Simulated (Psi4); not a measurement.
**H2S (hydrogen sulfide) at PBE0/aug-cc-pVTZ**

Aim: the vertical singlet–triplet gap of H2S (hydrogen sulfide) at PBE0/aug-cc-pVTZ, from 2 runs. 

The calculation is run with Psi4 1.11.

**Experimental background.**

From NIST CCCBDB, for the gas: dipole moment 0.97 D.

How close the calculation comes is told below.

## 1. The molecule

H2S: 3 atoms, total charge 0, spin state singlet. As SMILES, `S`. The coordinates come from a PBE0-D4/def2-TZVP relaxation.

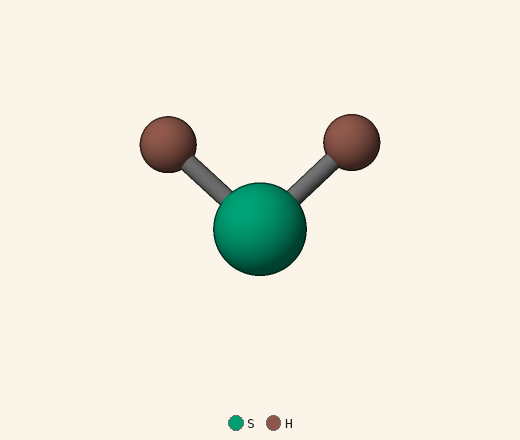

Viewed from a chosen angle; sulfur teal, hydrogen brown.

## 2. The energy at PBE0/aug-cc-pVTZ

Contents of input.dat:

```
memory 1600 MB

molecule {
  0 1
  S
  H 1 r2
  H 1 r3 2 a3

  r2 = 1.341186
  r3 = 1.341266
  a3 = 92.29514
  symmetry c1
}

set globals {
  basis aug-cc-pVTZ
  puream true
  e_convergence 1e-09
  d_convergence 1e-08
  scf_type pk
  dft_radial_points 99
  dft_spherical_points 590
}

e_tot, wfn = energy('pbe0', return_wfn=True)
```

The run is started by

```
psi4 -i input.dat -o output.dat -n 1
```

output.dat, cut to the lines that bear on the results:

```text
[...]
  Running in c1 symmetry.
[...]
  Nuclear repulsion =   12.899079526701611
[...]
  Multiplicity = 1
[...]
  Nalpha       = 9
  Nbeta        = 9
[...]
    Number of basis functions: 96
[...]
   @RKS iter   1:  -399.22094150528716   -1.58203e-01   3.37642e-03 DIIS/ADIIS
[...]
   @RKS iter   8:  -399.26803358496545   -4.26326e-12   2.51464e-09 DIIS
[...]
    Orbital Energies [Eh]
    ---------------------
    Doubly Occupied:
       1A    -89.058568     2A     -8.017698     3A     -5.955023
       4A     -5.952092     5A     -5.946317     6A     -0.765243
       7A     -0.459077     8A     -0.382621     9A     -0.278142
[...]
  @RKS Final Energy:  -399.26803358496545
   => Energetics <=
    Nuclear Repulsion Energy =             12.8990795267016107
    One-Electron Energy =                -576.6831834064998930
    Two-Electron Energy =                 184.3402797043901558
    DFT Exchange-Correlation Energy =     -19.8242094095573123
    Empirical Dispersion Energy =           0.0000000000000000
    VV10 Nonlocal Energy =                  0.0000000000000000
    Total Energy =                       -399.2680335849654512
[...]
 Multipole Moments:
 ------------------------------------------------------------------------------------
     Multipole            Electronic (a.u.)      Nuclear  (a.u.)        Total (a.u.)
 ------------------------------------------------------------------------------------
 L = 1.  Multiply by 2.5417464519 to convert [e a0] to [Debye]
 Dipole X            :          0.8859211           -1.1808282           -0.2949071
 Dipole Y            :          0.8510576           -1.1343791           -0.2833215
 Dipole Z            :          0.0000000            0.0000000            0.0000000
 Magnitude           :                                                    0.4089514
[...]
```

Run time: 8.7 s. Hardware: 1 thread of Intel Xeon 6975P-C (Granite Rapids), shared host; peak memory 1 GiB.

## 3. The triplet at the same level

Contents of h2s.xyz:

```xyz
3
H2S
S      0.495500    -0.280600     0.243900
H      0.097900     0.997700     0.162400
H     -0.593400    -0.717100    -0.406300
```

Contents of h2s.py:

```python
import psi4

psi4.set_memory(1600000000)
psi4.set_num_threads(1)
psi4.set_output_file('run.log', False)

with open('h2s.xyz') as f:
    atoms = ''.join(f.readlines()[2:])
mol = psi4.geometry('0 3\n' + atoms + 'symmetry c1\nno_reorient\nno_com')

psi4.set_options({
    'reference': 'uks',
    'puream': True,
    'e_convergence': 1e-09,
    'd_convergence': 1e-08,
    'scf_type': 'pk',
    'dft_radial_points': 99,
    'dft_spherical_points': 590,
    'maxiter': 100,
})

energy_value, wavefunction = psi4.energy("pbe0/aug-cc-pVTZ", return_wfn=True)
psi4.oeprop(wavefunction, "QUADRUPOLE", "WIBERG_LOWDIN_INDICES", "MAYER_INDICES", title="PBE0")
print('E =', round(energy_value, 9))
for k, v in sorted(psi4.core.scalar_variables().items()):
    print(f'{k:45s} {v:18.10f}')
```

The run is started by

```
python h2s.py
```

run.log, cut to the lines that bear on the results:

```text
[...]
  Running in c1 symmetry.
[...]
  Nuclear repulsion =   12.899079478906824
[...]
  Multiplicity = 3
[...]
  Nalpha       = 10
  Nbeta        = 8
[...]
    Number of basis functions: 96
[...]
   @UKS iter   1:  -399.04244513600474    2.02934e-02   2.33314e-03 DIIS/ADIIS
[...]
   @UKS iter  26:  -399.06383839293755   -3.47882e-11   7.38246e-09 DIIS
[...]
   @S^2 Observed:                2.006538135E+00
[...]
  @UKS Final Energy:  -399.06383839293755
   => Energetics <=
    Nuclear Repulsion Energy =             12.8990794789068239
    One-Electron Energy =                -575.4728867489111508
    Two-Electron Energy =                 183.3267875440931789
    DFT Exchange-Correlation Energy =     -19.8168186670264319
    Empirical Dispersion Energy =           0.0000000000000000
    VV10 Nonlocal Energy =                  0.0000000000000000
    Total Energy =                       -399.0638383929375550
[...]
 Multipole Moments:
 ------------------------------------------------------------------------------------
     Multipole            Electronic (a.u.)      Nuclear  (a.u.)        Total (a.u.)
 ------------------------------------------------------------------------------------
 L = 1.  Multiply by 2.5417464519 to convert [e a0] to [Debye]
 Dipole X            :        -14.0701320           14.0453894           -0.0247426
 Dipole Y            :          8.0678108           -7.9538573            0.1139535
 Dipole Z            :         -6.9149036            6.9135630           -0.0013406
 Magnitude           :                                                    0.1166164
 L = 2.  Multiply by 1.3450342976 to convert [e a0^2] to [Debye ang]
 Quadrupole XX       :        -28.3566698           15.3199823          -13.0366875
 Quadrupole XY       :          6.0311011           -6.0757912           -0.0446901
[...]
```

On the terminal:

```text
E = -399.063838393
CURRENT ENERGY                                   -399.0638383929
CURRENT REFERENCE ENERGY                         -399.0638383929
DD SOLVATION ENERGY                                 0.0000000000
DFT FUNCTIONAL TOTAL ENERGY                      -399.0638383929
DFT TOTAL ENERGY                                 -399.0638383929
DFT VV10 ENERGY                                     0.0000000000
DFT XC ENERGY                                     -19.8168186670
GRID ELECTRONS ALPHA                               10.0000183300
GRID ELECTRONS BETA                                 8.0000000320
GRID ELECTRONS TOTAL                               18.0000183620
NUCLEAR REPULSION ENERGY                           12.8990794789
ONE-ELECTRON ENERGY                              -575.4728867489
PCM POLARIZATION ENERGY                             0.0000000000
PE ENERGY                                           0.0000000000
SCF ITERATION ENERGY                             -399.0638383929
SCF ITERATIONS                                     26.0000000000
SCF TOTAL ENERGY                                 -399.0638383929
TWO-ELECTRON ENERGY                               183.3267875441
XC GRID RADIAL POINTS                              99.0000000000
XC GRID SPHERICAL POINTS                          590.0000000000
XC GRID TOTAL POINTS                           171045.0000000000
```

It took 28 s on 1 thread of Intel Xeon 6975P-C (Granite Rapids), shared host; peak memory 1 GiB.

## 4. Results

At PBE0/aug-cc-pVTZ:

```
                                        quantity          value
                           singlet: total energy  -399.26803 Eh
                          singlet: dipole moment         1.04 D
                            singlet: HOMO energy       -7.57 eV
                            singlet: LUMO energy       -0.31 eV
                          singlet: HOMO–LUMO gap        7.26 eV
                           triplet: total energy  -399.06384 Eh
                          triplet: dipole moment         0.30 D
     triplet: HOMO energy (highest over α and β)       -2.38 eV
                                   triplet: ⟨S²⟩          2.007
vertical energy of the triplet above the singlet       5.556 eV
```

At this shape the triplet lies 5.56 eV (128 kcal/mol) above the singlet. At PBE0/aug-cc-pVTZ: Experiment gives 0.97 D for the dipole moment (NIST CCCBDB), so the computed value is 0.07 D (7 %) too high.
